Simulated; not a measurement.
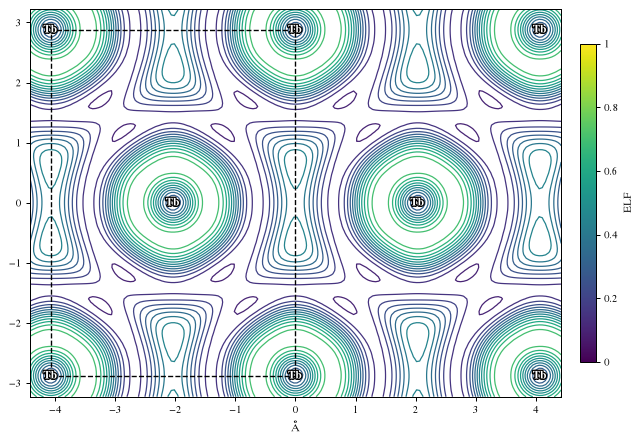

The picture shows: Tb. Electron localisation function on the (11̄0) plane of the conventional cell.

Space group Im-3m; computed pressure about −3 GPa in this cell; the SCF solution may not be the lowest one; site moments Tb: +6.3 μB (×2) in one cell of 2 atoms (parallel moments, as they must be, since the calculation's own cell holds one magnetic site); no Hubbard U on the f states and no spin–orbit coupling; spin-polarised.

Level of theory: Kohn-Sham DFT of a periodic cell, Slater exchange only, all-electron PAW datasets made for the crystal.

In a PAW calculation such maps are meaningful between the atoms, not at the nuclei.

Describe what can be read from this map.

The plane passes through Tb nuclei.
Tb–Tb (3.53 Å): the ELF is about 0.15 at the midpoint; no shared electron pair shows on this line.
The features right at Tb lie inside the PAW spheres, where the map follows smoothed inner orbitals and isn't to be read closely.

The run behind this needed 8 s on 2 threads of Arm Neoverse V2, with a peak memory of 0.43 GiB. Launch command: `dft run input.yaml --threads 2 --pin off --max-ram 6144MiB --backend cpu --events-out ev --progress --plain --runs-dir out`. The host was shared, so the time is rough. The program was a development build.
